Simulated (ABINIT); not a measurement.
## Run report: Si, single-point calculation

- system: Si (P6/mmm, 1 atom in the cell)
- method: Kohn-Sham DFT of a periodic cell, LDA, PseudoDojo NC SR LDA v0.4 stringent, no spin polarisation (ABINIT 10.8.3)

The structure derives from a Materials Project entry.

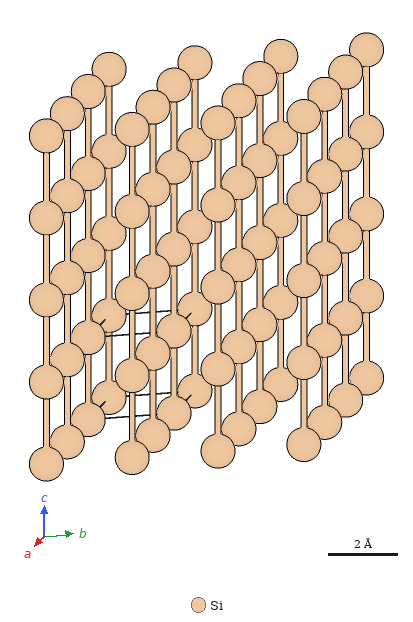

Figure 1. The input geometry (ball-and-stick view of the cell of the calculation, repeated 3 × 3 × 4, seen slightly off an axis).

## Input
```
pp_dirpath "./"
pseudos "Si.upf"

acell 2.59984232 2.5998423244 2.46466171 Angstrom
rprim
     1.0000000000     0.0000000000     0.0000000000
    -0.4999999992     0.8660254043     0.0000000000
     0.0000000000     0.0000000000     1.0000000000
ntypat 1
znucl 14
natom 1
typat 1
xred
     0.0000000000     0.0000000000     0.0000000000
chkprim 0
chksymtnons 0
tolsym 1.0e-6

ecut 16.0

kptopt 1
ngkpt 9 9 8
nshiftk 1
shiftk 0.0 0.0 0.0

ixc 7

nband 6
occopt 3
tsmear 0.00183747

nstep 100
tolvrs 1.0e-10

iomode 3
prtwf 0
prteig 0
prtebands 0
enunit 1
prtden 1
prtvha 1
prtvclmb 1
prtpot 1
prtelf 1
```

Launch command:
```bash
abinit run.abi > log 2>&1
```

## What the program printed
```
.Version 10.8.3 of ABINIT
 Symmetries : space group P6/m m m (#191); Bravais hP (primitive hexag.)
================================================================================
 Values of the parameters that define the memory need of the present run
     intxc =       0    ionmov =       0      iscf =       7    lmnmax =       6
     lnmax =       6     mgfft =      18  mpssoang =       3    mqgrid =    3001
     natom =       1  nloc_mem =       1    nspden =       1   nspinor =       1
    nsppol =       1      nsym =      24    n1xccc =    2501    ntypat =       1
    occopt =       3   xclevel =       1
       mpw =         316          nfft =        5832          nkpt =          60
================================================================================
================================================================================

--------------------------------------------------------------------------------
------------- Echo of variables that govern the present computation ------------
--------------------------------------------------------------------------------
 -outvars: echo values of preprocessed input variables --------
            acell      4.9129899553E+00  4.9129899637E+00  4.6575356249E+00 Bohr
              amu      2.80855000E+01
          chkprim           0
      chksymtnons           0
             ecut      1.60000000E+01 Hartree
           enunit           1
                       outvar_i_n : Printing only first  50 k-points.
              ixc           7
                       outvar_i_n : Printing only first  50 k-points.
         kptrlatt        9    0    0      0    9    0      0    0    8
          kptrlen      3.72602850E+01
            natom           1
            nband           6
            ngfft          18      18      18
             nkpt          60
            nstep         100
             nsym          24
           ntypat           1
                       prtocc : prtvol=0, do not print more k-points.
           occopt           3
        prtebands           0
           prteig           0
           prtelf           1
           prtpot           1
         prtvclmb           1
           prtvha           1
            prtwf           0
            rprim      1.0000000000E+00  0.0000000000E+00  0.0000000000E+00
                      -4.9999999920E-01  8.6602540430E-01  0.0000000000E+00
                       0.0000000000E+00  0.0000000000E+00  1.0000000000E+00
          spgroup         191
           tolsym      1.00000000E-06
           tolvrs      1.00000000E-10
           tsmear      1.83747000E-03 Hartree
            typat      1
                       outvars : Printing only first  50 k-points.
            znucl       14.00000

================================================================================

 chkinp: Checking input parameters for consistency.

================================================================================
== DATASET  1 ==================================================================

--- !DatasetInfo
iteration_state: {dtset: 1, }
dimensions: {natom: 1, nkpt: 60, mband: 6, nsppol: 1, nspinor: 1, nspden: 1, mpw: 316, }
cutoff_energies: {ecut:  16.0, pawecutdg:  -1.0, }
electrons: {nelect:   4.00000000E+00, charge:   0.00000000E+00, occopt:   3.00000000E+00, tsmear:   1.83747000E-03, }
meta: {optdriver: 0, ionmov: 0, optcell: 0, iscf: 7, paral_kgb: 0, }
...

 Exchange-correlation functional for the present dataset will be:
  LDA: Perdew-Wang 92 LSD fit to Ceperley-Alder data - ixc=7
  J.P.Perdew and Y.Wang, PRB 45, 13244 (1992)

 Real(R)+Recip(G) space primitive vectors, cartesian coordinates (Bohr,Bohr^-1):
 R(1)=  4.9129900  0.0000000  0.0000000  G(1)=  0.2035420  0.1175151  0.0000000
 R(2)= -2.4564950  4.2547741  0.0000000  G(2)=  0.0000000  0.2350301  0.0000000
 R(3)=  0.0000000  0.0000000  4.6575356  G(3)=  0.0000000  0.0000000  0.2147058
 Unit cell volume ucvol=  9.7359553E+01 bohr^3
 Angles (23,13,12)=  9.00000000E+01  9.00000000E+01  1.20000000E+02 degrees

 getcut: wavevector=  0.0000  0.0000  0.0000  ngfft=  18  18  18
         ecut(hartree)=     16.000   => boxcut(ratio)=   2.03889

--- Pseudopotential description ------------------------------------------------
- pspini: atom type   1  psp file is ./Si.upf
12 -1012 2 -1 1510                            pspcod,pspxc,lmax,lloc,mmax
     nproj     2     2     2

   2.66801583E+01                                ecore*ucvol(ha*bohr**3)
--------------------------------------------------------------------------------

================================================================================

--- !BeginCycle
iteration_state: {dtset: 1, }
solver: {iscf: 7, nstep: 100, nline: 4, wfoptalg: 0, }
tolerances: {tolvrs: 1.00E-10, }
...

     iter   Etot(hartree)      deltaE(h)  residm     vres2
 ETOT  1  -4.2525816093317    -4.253E+00 3.499E-02 1.824E-01
 ETOT  2  -4.2534987025652    -9.171E-04 1.011E-02 2.963E-03
 ETOT  3  -4.2534996480615    -9.455E-07 1.438E-03 1.625E-05
 ETOT  4  -4.2534996551292    -7.068E-09 3.414E-04 9.480E-08
 ETOT  5  -4.2534996551556    -2.639E-11 2.873E-04 4.055E-10
 ETOT  6  -4.2534996551558    -1.199E-13 2.178E-04 7.237E-13

 At SCF step    6       vres2   =  7.24E-13 < tolvrs=  1.00E-10 =>converged.

 Compute ELF
--------------------------------------------------------------------------------

 Compute kinetic energy density

 Compute gradient of the electron density
 Electron Localization Function (ELF) [min:0;max:1]
)     Maximum=    8.8980E-01  at reduced coord.    0.0000    0.0000    0.5556
)     Minimum=    1.0874E-06  at reduced coord.    0.0000    0.0000    0.0000
   Integrated=    4.7527E+01

--------------------------------------------------------------------------------
 End of ELF section

 Cartesian components of stress tensor (hartree/bohr^3)
  sigma(1 1)=  2.52055558E-06  sigma(3 2)=  0.00000000E+00
  sigma(2 2)=  2.52054269E-06  sigma(3 1)=  0.00000000E+00
  sigma(3 3)=  2.41400661E-06  sigma(2 1)=  1.50306983E-13

--- !ResultsGS
iteration_state: {dtset: 1, }
comment   : Summary of ground state results
lattice_vectors:
- [  4.9129900,   0.0000000,   0.0000000, ]
- [ -2.4564950,   4.2547741,   0.0000000, ]
- [  0.0000000,   0.0000000,   4.6575356, ]
lattice_lengths: [   4.91299,    4.91299,    4.65754, ]
lattice_angles: [ 90.000,  90.000, 120.000, ] # degrees, (23, 13, 12)
lattice_volume:   9.7359553E+01
convergence: {deltae: -1.199E-13, res2:  7.237E-13, residm:  2.178E-04, diffor: null, }
etotal    :  -4.25349966E+00
entropy   :   0.00000000E+00
fermie    :   3.10934754E-01
cartesian_stress_tensor: # hartree/bohr^3
- [  2.52055558E-06,   1.50306983E-13,   0.00000000E+00, ]
- [  1.50306983E-13,   2.52054269E-06,   0.00000000E+00, ]
- [  0.00000000E+00,   0.00000000E+00,   2.41400661E-06, ]
pressure_GPa:  -7.3112E-02
xred      :
- [  0.0000E+00,   0.0000E+00,   0.0000E+00, Si]
cartesian_forces: # hartree/bohr
- [ -0.00000000E+00,  -0.00000000E+00,  -0.00000000E+00, ]
force_length_stats: {min:   0.00000000E+00, max:   0.00000000E+00, mean:   0.00000000E+00, }
...

 Integrated electronic density in atomic spheres:
 ------------------------------------------------
 Atom  Sphere_radius  Integrated_density
    1        2.00000          1.82050804
================================================================================

 ----iterations are completed or convergence reached----

 Mean square residual over all n,k,spin=   11.690E-07; max=  21.776E-05
 reduced coordinates (array xred) for    1 atoms
       0.000000000000      0.000000000000      0.000000000000
 rms dE/dt=  0.0000E+00; max dE/dt=  0.0000E+00; dE/dt below (all hartree)
    1       0.000000000000      0.000000000000      0.000000000000

 cartesian coordinates (angstrom) at end:
    1      0.00000000000000     0.00000000000000     0.00000000000000

 cartesian forces (hartree/bohr) at end:
    1     -0.00000000000000    -0.00000000000000    -0.00000000000000
 frms,max,avg= 0.0000000E+00 0.0000000E+00   0.000E+00  0.000E+00  0.000E+00 h/b

 cartesian forces (eV/Angstrom) at end:
    1     -0.00000000000000    -0.00000000000000    -0.00000000000000
 frms,max,avg= 0.0000000E+00 0.0000000E+00   0.000E+00  0.000E+00  0.000E+00 e/A
 length scales=  4.912989955345  4.912989963659  4.657535624912 bohr
              =  2.599842320000  2.599842324400  2.464661710000 angstroms
 Fermi (or HOMO) energy (eV) =   8.46097   Average Vxc (eV)= -11.00309
 Eigenvalues (   eV  ) for nkpt=  60  k points:
 kpt#   1, nband=  6, wtk=  0.00154, kpt=  0.0000  0.0000  0.0000 (reduced coord)
  -5.85542   15.86940   16.20845   18.91632   18.91632   20.78993
 prteigrs : prtvol=0 or 1, do not print more k-points.

--- !EnergyTerms
iteration_state     : {dtset: 1, }
comment             : Components of total free energy in Hartree
kinetic             :  1.60166260910174E+00
hartree             :  3.83840572849086E-02
xc                  : -1.58516955404884E+00
Ewald energy        : -4.97402622864963E+00
psp_core            :  2.74037395809033E-01
local_psp           : -2.50401994964881E-01
non_local_psp       :  6.42129376177510E-01
internal            : -4.25338433929016E+00
'-kT*entropy'       : -1.15315865596349E-04
total_energy        : -4.25349965515576E+00
total_energy_eV     : -1.15743622013590E+02
band_energy         :  4.04624743354223E-01
...

 Cartesian components of stress tensor (hartree/bohr^3)
  sigma(1 1)=  2.52055558E-06  sigma(3 2)=  0.00000000E+00
  sigma(2 2)=  2.52054269E-06  sigma(3 1)=  0.00000000E+00
  sigma(3 3)=  2.41400661E-06  sigma(2 1)=  1.50306983E-13

-Cartesian components of stress tensor (GPa)         [Pressure= -7.3112E-02 GPa]
- sigma(1 1)=  7.41573055E-02  sigma(3 2)=  0.00000000E+00
- sigma(2 2)=  7.41569262E-02  sigma(3 1)=  0.00000000E+00
- sigma(3 3)=  7.10225265E-02  sigma(2 1)=  4.42218413E-09

== END DATASET(S) ==============================================================
================================================================================

 -outvars: echo values of variables after computation  --------
            acell      4.9129899553E+00  4.9129899637E+00  4.6575356249E+00 Bohr
           etotal     -4.2534996552E+00
            fcart     -0.0000000000E+00 -0.0000000000E+00 -0.0000000000E+00
            rprim      1.0000000000E+00  0.0000000000E+00  0.0000000000E+00
                      -4.9999999920E-01  8.6602540430E-01  0.0000000000E+00
                       0.0000000000E+00  0.0000000000E+00  1.0000000000E+00
           strten      2.5205555809E-06  2.5205426909E-06  2.4140066109E-06
                       0.0000000000E+00  0.0000000000E+00  1.5030698336E-13
 Calculation completed.
```

## Summary

- outcome: converged
- space group (tolerance 0.01 Å): P6/mmm (191)
- electrons treated: 4
- free energy: −115.7436 eV
- Fermi energy: 8.461 eV
- gap on the k-point mesh: none (metallic)
- pressure: −0.07 GPa
- largest force (length of the vector): under 0.001 eV/Å
- hardware: 1 thread of Arm Neoverse V2, 24 GiB of memory available, shared host
- wall time: 2 s
- peak memory: 0.07 GiB
